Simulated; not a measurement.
**Nudged elastic band of C2H10AlAs**

C2H10AlAs, computed with RKS PBE0-D4/def2-SVP.

Some settings of this run were made unusual or wrong on purpose. Figures and captions count atoms from 1; the log counts them from 0 in places.

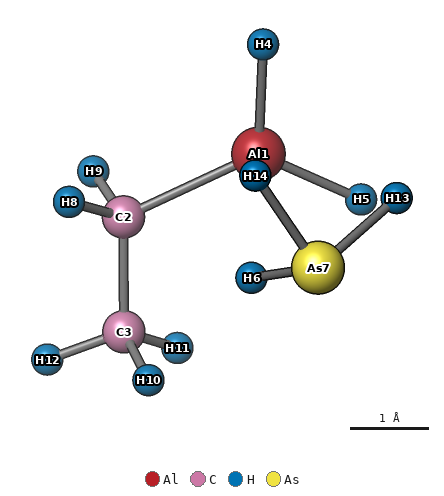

Figure 1. The structure as given in the input (ball-and-stick view, seen at a tilt; atoms are numbered from 1 in the order of the input). Sticks mark near contacts.

What the run reported

| quantity | value |
| --- | --- |
| outcome | converged |
| highest image above the start | 0.766 eV |
| highest image above the end | 1.548 eV |
| dipole moment (one image of the band) | 1.38 D |
| hardware | 8 threads of Arm Neoverse V1, 23 GiB of memory available, shared host |
| wall time | 48 s (CPU time 5.6 min) |
| peak memory | 0.66 GiB |

Diagnosis

A setting was made wrong on purpose: one image. The run converged all the same; its numbers are those of the faulty input and shouldn't be used.

Input file
```yaml
crystal:
  periodic: [false, false, false]
  atoms:
    - {symbol: Al, position_ang: [-0.893426, 0.973651, 0.088433]}
    - {symbol: C, position_ang: [0.774685, 0.473331, 1.007756]}
    - {symbol: C, position_ang: [0.885335, -0.970197, 1.492057]}
    - {symbol: H, position_ang: [-0.960914, 2.321487, -0.757530]}
    - {symbol: H, position_ang: [-2.248261, 0.215142, 0.453861]}
    - {symbol: H, position_ang: [-0.173359, -0.663028, -1.246980]}
    - {symbol: As, position_ang: [-0.681875, -0.734884, -2.695935]}
    - {symbol: H, position_ang: [1.631480, 0.737840, 0.376852]}
    - {symbol: H, position_ang: [0.842406, 1.157194, 1.867509]}
    - {symbol: H, position_ang: [0.891203, -1.678373, 0.657278]}
    - {symbol: H, position_ang: [0.041889, -1.246508, 2.130755]}
    - {symbol: H, position_ang: [1.800279, -1.149063, 2.065549]}
    - {symbol: H, position_ang: [-1.959208, 0.021360, -2.363275]}
    - {symbol: H, position_ang: [0.049665, 0.542047, -3.076331]}
basis:
  gaussian: {orbitals: def2-SVP}
hamiltonian: {xc: pbe0, dispersion: d4}
neb:
  images: 1
  climbing: true
  max_iterations: 30
  initial_path: idpp
  final_atoms:
    - {symbol: Al, position_ang: [-1.135711, 1.023278, -0.660139]}
    - {symbol: C, position_ang: [1.107100, 0.177698, 0.830503]}
    - {symbol: C, position_ang: [0.929495, -1.127977, 1.580394]}
    - {symbol: H, position_ang: [-0.609119, 2.520130, -0.643970]}
    - {symbol: H, position_ang: [-1.998247, 0.445443, 0.541100]}
    - {symbol: H, position_ang: [0.891771, 0.038070, -0.242774]}
    - {symbol: As, position_ang: [-0.887848, -0.320098, -2.687170]}
    - {symbol: H, position_ang: [2.134141, 0.547983, 0.860006]}
    - {symbol: H, position_ang: [0.481168, 0.971475, 1.252555]}
    - {symbol: H, position_ang: [1.554994, -1.915543, 1.156046]}
    - {symbol: H, position_ang: [-0.107958, -1.466365, 1.543439]}
    - {symbol: H, position_ang: [1.203295, -1.012966, 2.630986]}
    - {symbol: H, position_ang: [-2.341766, -0.763087, -2.601456]}
    - {symbol: H, position_ang: [-1.221413, 0.881958, -3.559520]}
```

Launched with:
```bash
dft run in.yaml --threads 8 --pin off --events-out ev --progress --plain --max-ram 19148MiB
```

Output
```
Functional definition: PBE0
  name "PBE0"
  cite "Adamo & Barone, J. Chem. Phys. 110, 6158 (1999) doi:10.1063/1.478522"
  cite "Perdew, Burke & Ernzerhof, Phys. Rev. Lett. 77, 3865 (1996) doi:10.1103/PhysRevLett.77.3865"
  parent pbe
  parameter a = 0.25
  parameter kappa = 0.804
  parameter beta = 0.06672455060314922
  exchange = (1 - a)*pbe_x(kappa = kappa, mu = beta*pi^2/3) + a*exact_x
  correlation = pbe_c(beta = beta)
1388 factors; integrals over basis functions are off by at most 3.1e-4 eV
mean field evaluation 1: about -69643.6297 eV, gradient 5.0e1 eV
mean field evaluation 2: about -69639.2595 eV, gradient 6.2e1 eV
mean field evaluation 4: about -69649.9362 eV, gradient 2.0e0 eV
mean field evaluation 8: about -69649.9621 eV, gradient 5.5e-2 eV
mean field evaluation 16: about -69649.9621 eV, gradient 7.9e-5 eV
mean field -69649.96213109 eV, -2559.5888978774 hartree, gradient 7.9e-5 eV, S^2 0.000000; 0 other end points of the search recorded, 0 dependent functions left out
the calculation of the forces begins
reference -69649.96216276 eV, -2559.5888990413 hartree; 34, 34 occupied and 94, 94 virtual orbitals, 1388 factors
1388 factors; integrals over basis functions are off by at most 1.1e-3 eV
mean field evaluation 32: about -69650.7587 eV, gradient 2.5e-5 eV
mean field -69650.75870687 eV, -2559.6181714975 hartree, gradient 2.5e-5 eV, S^2 0.000000; 0 other end points of the search recorded, 0 dependent functions left out
[... from here on the field's lines of each further geometry are left out, up to the last ...]
WARN: NEB end point (image 0): max|allowed force component| = 2.755e-1 eV/Å (the criterion of neb.relax_end_points is 1.000e-2). That is over neb.f_tol: it is no minimum, so the barrier can be far off. Relax it first
WARN: NEB end point (image 2): max|allowed force component| = 2.913e-1 eV/Å (the criterion of neb.relax_end_points is 1.000e-2). That is over neb.f_tol: it is no minimum, so the barrier can be far off. Relax it first
NEB iter   1: max|band force component| = 1.971e0 eV/Å  barrier→ = 2.0890 eV  barrier← = 2.8704 eV  Δτ_max = 0.1992 Å  (73 SCF iters)
NEB iter   2: max|band force component| = 1.168e0 eV/Å  barrier→ = 1.1565 eV  barrier← = 1.9379 eV  Δτ_max = 0.2000 Å  (29 SCF iters)
NEB iter   3: max|band force component| = 1.895e0 eV/Å  barrier→ = 0.9703 eV  barrier← = 1.7517 eV  Δτ_max = 0.0995 Å  (29 SCF iters)
NEB iter   4: max|band force component| = 8.801e-1 eV/Å  barrier→ = 0.7472 eV  barrier← = 1.5286 eV  Δτ_max = 0.2000 Å  (28 SCF iters)
NEB iter   5: max|band force component| = 1.007e0 eV/Å  barrier→ = 0.2790 eV  barrier← = 1.0604 eV  Δτ_max = 0.0997 Å  (27 SCF iters)
NEB iter   6: max|band force component| = 7.867e-1 eV/Å  barrier→ = 0.0000 eV  barrier← = 0.7814 eV  Δτ_max = 0.0990 Å  (27 SCF iters)
NEB iter   7: max|band force component| = 6.999e-1 eV/Å  barrier→ = -0.2340 eV  barrier← = 0.5474 eV  CI = image 1  Δτ_max = 0.2000 Å  (27 SCF iters)
NEB iter   8: max|band force component| = 8.994e-1 eV/Å  barrier→ = 0.3205 eV  barrier← = 1.1019 eV  CI = image 1  Δτ_max = 0.1000 Å  (26 SCF iters)
NEB iter   9: max|band force component| = 8.295e-1 eV/Å  barrier→ = 0.4044 eV  barrier← = 1.1858 eV  CI = image 1  Δτ_max = 0.2000 Å  (24 SCF iters)
NEB iter  10: max|band force component| = 7.697e-1 eV/Å  barrier→ = 0.6168 eV  barrier← = 1.3983 eV  CI = image 1  Δτ_max = 0.1993 Å  (27 SCF iters)
NEB iter  11: max|band force component| = 6.372e-1 eV/Å  barrier→ = 0.7616 eV  barrier← = 1.5430 eV  CI = image 1  Δτ_max = 0.1848 Å  (27 SCF iters)
NEB iter  12: max|band force component| = 4.336e-1 eV/Å  barrier→ = 0.8256 eV  barrier← = 1.6070 eV  CI = image 1  Δτ_max = 0.1509 Å  (28 SCF iters)
NEB iter  13: max|band force component| = 3.141e-1 eV/Å  barrier→ = 0.7830 eV  barrier← = 1.5644 eV  CI = image 1  Δτ_max = 0.0291 Å  (25 SCF iters)
NEB iter  14: max|band force component| = 2.056e-1 eV/Å  barrier→ = 0.7757 eV  barrier← = 1.5571 eV  CI = image 1  Δτ_max = 0.0475 Å  (25 SCF iters)
NEB iter  15: max|band force component| = 1.309e-1 eV/Å  barrier→ = 0.7700 eV  barrier← = 1.5514 eV  CI = image 1  Δτ_max = 0.0260 Å  (24 SCF iters)
NEB iter  16: max|band force component| = 1.387e-1 eV/Å  barrier→ = 0.7689 eV  barrier← = 1.5503 eV  CI = image 1  Δτ_max = 0.0130 Å  (25 SCF iters)
NEB iter  17: max|band force component| = 8.364e-2 eV/Å  barrier→ = 0.7676 eV  barrier← = 1.5490 eV  CI = image 1  Δτ_max = 0.0260 Å  (22 SCF iters)
the calculation of the forces begins
reference -69650.51697516 eV, -2559.6092880209 hartree; 34, 34 occupied and 94, 94 virtual orbitals, 1388 factors
these checks for a lower state are left out or cut short: stability, starts, cluster_reference, orbital_swaps, neighbouring_geometries, increment
1388 factors; integrals over basis functions are off by at most 1.1e-3 eV
mean field -69649.20292317 eV, -2559.5609975012 hartree, gradient 1.2e-6 eV, S^2 0.000000; 0 other end points of the search recorded, 0 dependent functions left out
the calculation of the forces begins
reference -69649.20295547 eV, -2559.5609986882 hartree; 34, 34 occupied and 94, 94 virtual orbitals, 1388 factors
NEB iter  18: max|band force component| = 4.964e-2 eV/Å  barrier→ = 0.7663 eV  barrier← = 1.5477 eV  CI = image 1  CI's point: of a kind that is not told: the force calls were inconclusive, a negative curvature could not be distinguished from the path's own, the only one lies far off the path, or fixed occupations may fill a level only in part  Δτ_max = 0.0000 Å  (558 SCF iters)
```

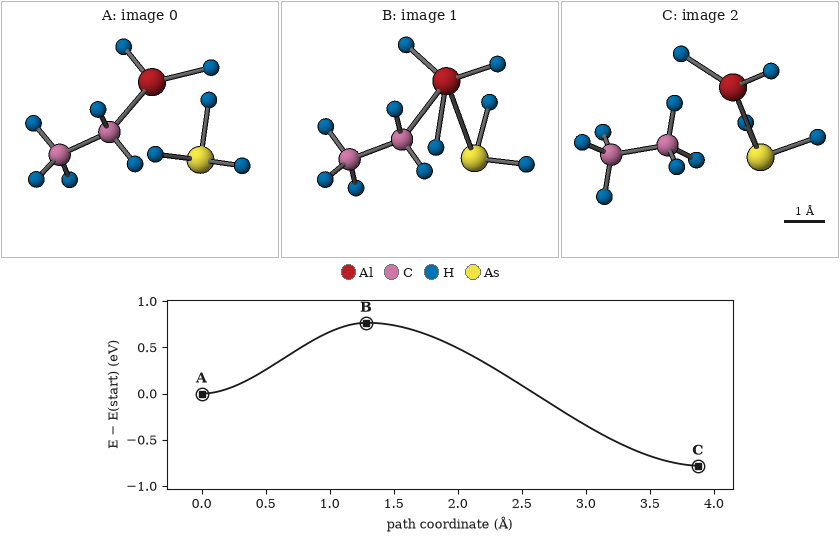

Figure 2. Images of the last band (counted from 0; ball-and-stick, seen at a tilt) above the energy along the path; the line is a cubic interpolation that uses the forces. The highest image is number 1, 0.766 eV above the start and 1.548 eV above the end (the climbing image); the end lies 0.781 eV below the start. The path is 3.87 Å long. The band converged in 18 iterations. The end points carry forces over 0.1 eV/Å, so they aren't fully relaxed minima and the barriers are approximate.

```
Total energy: -69649.43786998 eV, -2559.5696316373 hartree
Atom 0 at    -0.930573     1.101073    -0.035967 Å, force     0.011460    -0.002844     0.007005 eV/Å
Atom 1 at     0.843192     0.199445     0.682311 Å, force    -0.052314    -0.000440     0.008880 eV/Å
Atom 2 at     0.806993    -1.212744     1.245181 Å, force     0.018481    -0.002325     0.020109 eV/Å
Atom 3 at    -0.678620     2.593810    -0.494362 Å, force     0.000805    -0.002866    -0.007291 eV/Å
Atom 4 at    -2.153659     0.510331     0.778905 Å, force    -0.001290     0.005293    -0.001486 eV/Å
Atom 5 at     0.113674    -0.097233    -0.646832 Å, force    -0.011619    -0.002608    -0.024801 eV/Å
Atom 6 at    -0.767220    -0.526152    -2.234932 Å, force     0.024052    -0.015394    -0.009859 eV/Å
Atom 7 at     1.774863     0.411765     0.133718 Å, force     0.020173     0.001762    -0.012944 eV/Å
Atom 8 at     0.827632     0.944627     1.504604 Å, force     0.017861     0.003003     0.021162 eV/Å
Atom 9 at     0.764055    -1.966184     0.440127 Å, force     0.000582     0.005733     0.000356 eV/Å
Atom 10 at    -0.079669    -1.370693     1.879170 Å, force     0.011091     0.007008    -0.012207 eV/Å
Atom 11 at     1.697949    -1.438282     1.853431 Å, force    -0.026277    -0.004703    -0.008953 eV/Å
Atom 12 at    -2.104379     0.211037    -2.135305 Å, force    -0.002263    -0.003022     0.015287 eV/Å
Atom 13 at    -0.114339     0.639199    -2.970049 Å, force    -0.010740     0.011403     0.004744 eV/Å
Dipole moment:     0.248181    -0.014706     0.145934 e Å
```

The last band as extended XYZ (Å, eV, eV/Å)
```
14
Properties=species:S:1:pos:R:3:forces:R:3 image=0 energy=-69650.20411
Al   -0.8934    0.9737    0.0884   -0.0213   0.0230   0.0088
C     0.7747    0.4733    1.0078   -0.1775  -0.2318  -0.0234
C     0.8853   -0.9702    1.4921   -0.0085   0.2755  -0.0895
H    -0.9609    2.3215   -0.7575   -0.0010   0.0362  -0.0279
H    -2.2483    0.2151    0.4539   -0.0448  -0.0171   0.0099
H    -0.1734   -0.6630   -1.2470    0.0070  -0.0043   0.0245
As   -0.6819   -0.7349   -2.6959    0.0095  -0.0536  -0.0261
H     1.6315    0.7378    0.3769    0.2298   0.0922  -0.1607
H     0.8424    1.1572    1.8675    0.0116   0.1832   0.1950
H     0.8912   -1.6784    0.6573    0.0030  -0.2033  -0.2101
H     0.0419   -1.2465    2.1308   -0.2191  -0.0894   0.1782
H     1.8003   -1.1491    2.0655    0.2353  -0.0607   0.1509
H    -1.9592    0.0214   -2.3633   -0.0550   0.0107  -0.0053
H     0.0497    0.5420   -3.0763    0.0311   0.0394  -0.0244
14
Properties=species:S:1:pos:R:3:forces:R:3 image=1 energy=-69649.43784
Al   -0.9306    1.1011   -0.0360    0.0115  -0.0028   0.0070
C     0.8432    0.1994    0.6823   -0.0523  -0.0004   0.0089
C     0.8070   -1.2127    1.2452    0.0185  -0.0023   0.0201
H    -0.6786    2.5938   -0.4944    0.0008  -0.0029  -0.0073
H    -2.1537    0.5103    0.7789   -0.0013   0.0053  -0.0015
H     0.1137   -0.0972   -0.6468   -0.0116  -0.0026  -0.0248
As   -0.7672   -0.5262   -2.2349    0.0241  -0.0154  -0.0099
H     1.7749    0.4118    0.1337    0.0202   0.0018  -0.0129
H     0.8276    0.9446    1.5046    0.0179   0.0030   0.0212
H     0.7641   -1.9662    0.4401    0.0006   0.0057   0.0004
H    -0.0797   -1.3707    1.8792    0.0111   0.0070  -0.0122
H     1.6979   -1.4383    1.8534   -0.0263  -0.0047  -0.0090
H    -2.1044    0.2110   -2.1353   -0.0023  -0.0030   0.0153
H    -0.1143    0.6392   -2.9700   -0.0107   0.0114   0.0047
14
Properties=species:S:1:pos:R:3:forces:R:3 image=2 energy=-69650.98553
Al   -0.9444    1.3261   -0.3496    0.0316  -0.0407  -0.0076
C     1.2433   -0.1788    0.6075   -0.1372  -0.2349   0.1003
C     0.8815   -1.4873    1.2825    0.0755   0.2470  -0.1295
H    -0.0698    2.6501   -0.3303    0.0301   0.0479  -0.0027
H    -1.7012    0.8254    0.9533   -0.0305  -0.0163   0.0411
H     0.8175   -0.1393   -0.4098   -0.0909   0.0392  -0.2205
As   -1.3914    0.2074   -2.4764    0.0410  -0.0358   0.0000
H     2.3191   -0.0598    0.4612    0.2881   0.0490  -0.0501
H     0.9159    0.6825    1.1998   -0.0660   0.2281   0.1335
H     1.2097   -2.3423    0.6885    0.0838  -0.2403  -0.1486
H    -0.1976   -1.5722    1.4259   -0.2913  -0.0380   0.0456
H     1.3531   -1.5614    2.2644    0.1194  -0.0340   0.2665
H    -2.8721    0.1025   -2.1388   -0.0543  -0.0154   0.0079
H    -1.5637    1.5471   -3.1782    0.0007   0.0442  -0.0359
```
